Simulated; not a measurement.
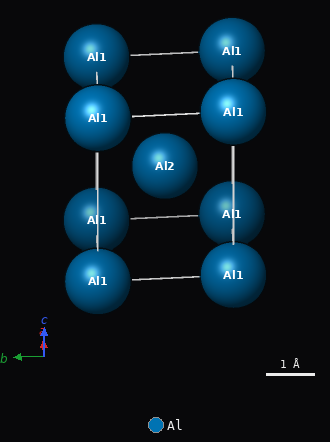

Figure 1. The input geometry (spheres-only view of the reduced cell, seen at an oblique angle; atoms are numbered from 1 in the order of the input).

**Run report: Al, single-point calculation**

System: Al (2 atoms in the cell).
Method: DFT, RPBE, plane waves, PAW, no spin polarisation.

The structure derives from a Materials Project entry. Figures and captions count atoms from 1; the log counts them from 0 in places.

Input
```yaml
crystal:
  lattice:
    - [3.8197363238, 0.0, 0.0102270821]
    - [0.0, 3.8197500149, 0.0]
    - [-1.9042595614, 0.0, 2.0935905778]
  atoms:
    - { symbol: Al, position: [0.0, 0.0, 0.0] }
    - { symbol: Al, position: [0.5, 0.5, 0.0] }
basis:
  ecutwfc: 420
kpoints:
  mp_grid: { grid: [9, 9, 16] }
hamiltonian:
  xc: rpbe
scf:
  occupations: { method: gaussian, width: 0.1 }
output:
  forces: true
  eigenvalues: true
  stress: true
```

Launched with:
```bash
dft run input.yaml --threads 4 --pin off --max-ram 8192MiB --backend cpu --events-out ev --progress --plain --runs-dir out
```

What the program printed
```
Engine: dft, x86_64-unknown-linux-gnu
Pseudopotentials: kind: paw
Pseudopotential: Al, paw, valence charge 3, recommended cutoff 420 eV (normal), Al.paw
Functional definition: RPBE
  parameter kappa = 0.804
  parameter beta = 0.06672455060314922
  exchange = rpbe_x(kappa = kappa, mu = beta*pi^2/3)
  correlation = pbe_c(beta = beta)
Crystal: 2 atoms, lattice volume = 30.621 Å³
Basis set: ecut = 420 eV, 593 PW (Γ), exchange–correlation on 54×54×40 points (8 copies of the dense FFT grid, shifted against one another)
Bands: 7, of which v1, the nominal top of the filled ones, is band 3 counted from 1 (2 counted from 0)
Symmetry: 8 space group operations
Space group: C2/m (ITA 12), of the structure as read, at distance tolerance 3.1e-5 Å
k-points: 365 of 1296
Non-local potential: Al, projectors of the file, l = 0: 2, l = 1: 2, l = 2: 1
PAW form: soft (Blöchl's): semilocal exchange-correlation on the pseudo side does not see the compensation charge
PAW frozen core: Al, regenerated for the run's functional, and the local potential with it (the file was generated under x = pbe(κ = 0.804, μ = 0.2195149727645171), c = pbe(β = 0.06672455060314922))
PAW one-centre angular grid: Al, 110 points (default); XC on 64 Gauss nodes
Initial density: superposition of atomic densities (neutral atoms: chi_scale 0, normalization atom), corrected by the library's trained network
Initial wavefunctions: pseudopotential atomic-orbital guess
Functional: x = rpbe, c = pbe(β = 0.06672455060314922)
SCF iter   1: F=—  HF=-1080.778687 eV  |F-HF|=—  |Δ(HF+E_count)|=         —  Δρ=1.63e-3  dr2=6.58e-4  ethr=1.77e-3  ⟨swp⟩=5.0  Hψ=20107  notcnv=0
preconditioner: auto → none  [metal: Δε(μ)=0.013 eV  Ē_g=9.425 eV  σ=0.100 eV  W_gap=0.07  n_scr=2 (ndim 8)  ℏωp=16.4 eV  f_vac=0.000  D(μ)=0.49/eV (n_scr^D=2)  sad-step TF]
SCF iter   2: F=—  HF=-1080.778699 eV  |F-HF|=—  |Δ(HF+E_count)|=   1.23e-5  Δρ=1.02e-3  dr2=2.77e-4  ethr=1.10e-5  ⟨swp⟩=1.3  Hψ=5634  notcnv=0
SCF iter   3: F=—  HF=-1080.778665 eV  |F-HF|=—  |Δ(HF+E_count)|=   3.48e-5  Δρ=4.00e-5  dr2=4.07e-7  ethr=4.61e-6  ⟨swp⟩=1.3  Hψ=2688  notcnv=0
SCF iter   4: F=—  HF=-1080.778660 eV  |F-HF|=—  |Δ(HF+E_count)|=   4.40e-6  Δρ=7.92e-6  dr2=1.91e-8  ethr=6.79e-9  ⟨swp⟩=2.1  Hψ=3504  notcnv=0
iter 5 did not close the SCF: its close was put off for the readings that it lacked (scf_convergence_deferred on its scf_iter line)
SCF iter   5: F=-1080.778660 eV  HF=-1080.778660 eV  |F-HF|=3.18e-12  |Δ(HF+E_count)|=   7.15e-9  Δρ=5.60e-7  dr2=7.59e-11  ethr=3.18e-10  ⟨swp⟩=1.7  Hψ=3044  notcnv=0
SCF iter   6: F=-1080.778660 eV  HF=-1080.778660 eV  |F-HF|=0.00e0  |Δ(HF+E_count)|=  5.68e-12  Δρ=2.47e-8  dr2=7.48e-14  ethr=1.27e-12  ⟨swp⟩=1.5  Hψ=8288  notcnv=0
SCF 1 converged in 6 iterations: F = -1080.778660 eV  dr2 = 7.48e-14
  greatest PAW one-centre occupation: 0.447 electrons in one spin orbital (limit 2), on the Al atom at site 1 (counted from 0), in its partial waves of l = 0
SCF converged after 6 iterations
Free energy (F): -1080.778660 eV
Harris-Foulkes:  -1080.778660 eV  (|F-HF|=0.00e0)
Internal energy: -1080.776209 eV  (E = F + TS)
E sigma→0 (E₀):  -1080.777435 eV
Entropy (-TS):   -0.002451 eV (-1.226 meV/atom)
Fermi energy:    8.844960 eV
--- Per-component energies (eV) ---
  E_band       = 25.253367
  E_kinetic    = 47.915928
  E_local      = 22.573006  (includes V_loc(G=0)·N_el)
  E_nonlocal   = 20.383253
  E_hartree    = 0.247037
  E_xc         = -80.689226
  E_vxc        = -59.020187  (∫ρ·V_xc dr)
  E_paw        = -940.462475  (= ΣΔE_a)
  E_vpaw       = -7.092704  (= ΣTr[D̂ρ^β])
  E_aug_tail   = -0.000003  (compensation charges beyond the density's cutoff)
  E_ewald      = -150.709205
  E_core_change = -0.034523  (= ΣΔE_core)
  E_smearing   = -0.002451  (= −TS)
  E_closure    = 0.000000  (closes the sum)
  Σ components = -1080.778660   (vs F -1080.778660, Δ=0.00e0)
--- Forces (eV/Å), atoms counted from 1 ---
  atom   1  Al    -0.00000000     0.00000000    -0.00000000
  atom   2  Al     0.00000000     0.00000000    -0.00000000
  max |Σ_I F_I| component: 1.97e-31 eV/Å
--- Stress (GPa, compression-positive) ---
       11.558006       0.000000      -0.133022
        0.000000      11.915085       0.000000
       -0.133022       0.000000       5.145469
  P = ⅓ Tr σ = 9.5395 GPa (95.395 kbar)
--- Band table (eV; the first three rows and the last of 365) ---
  k-point 0: bands = ["-2.8121", "6.2400", "7.8940", "13.7961", "13.9640", "14.6692", "18.1751"]
  k-point 1: bands = ["-2.6809", "6.3586", "8.0136", "12.0820", "13.9195", "15.9313", "19.1089"]
  k-point 2: bands = ["-2.2880", "6.7144", "8.3609", "10.5266", "12.6400", "18.2106", "19.2255"]
  k-point 364: bands = ["1.9473", "3.0228", "5.9264", "6.9775", "15.9818", "16.9507", "19.7095"]
```

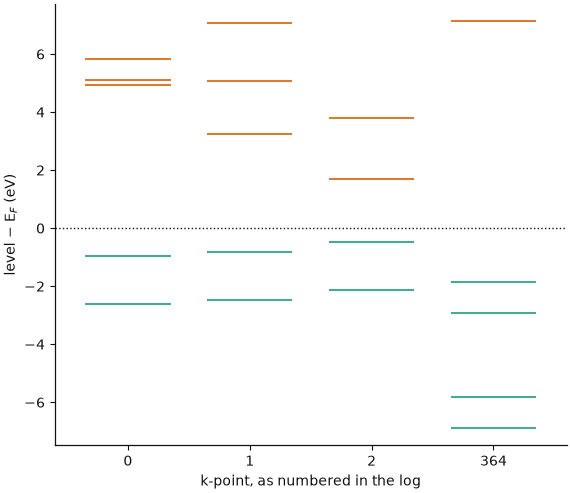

Figure 2. Kohn–Sham levels near the Fermi level (dotted) at the few k-points that the log prints; levels within 0.02 eV of each other stand side by side. The system is metallic on the full mesh.

Results in brief

| quantity | value |
| --- | --- |
| outcome | converged |
| space group (tolerance 0.01 Å) | C2/m (12) |
| electrons treated | 6 |
| free energy | −1080.7787 eV |
| Fermi energy | 8.845 eV |
| gap on the k-point mesh | none (metallic) |
| pressure | 9.54 GPa |
| largest force (length of the vector) | under 0.001 eV/Å |
| hardware | 4 threads of Intel Xeon @ 2.50GHz (Skylake/Cascade Lake), 192 GiB of memory available, shared host |
| wall time | 2.2 s (CPU time 6.9 s) |
| peak memory | 0.43 GiB |

Notes

Settings chosen away from the usual ones: hamiltonian.xc set to rpbe (from lda).
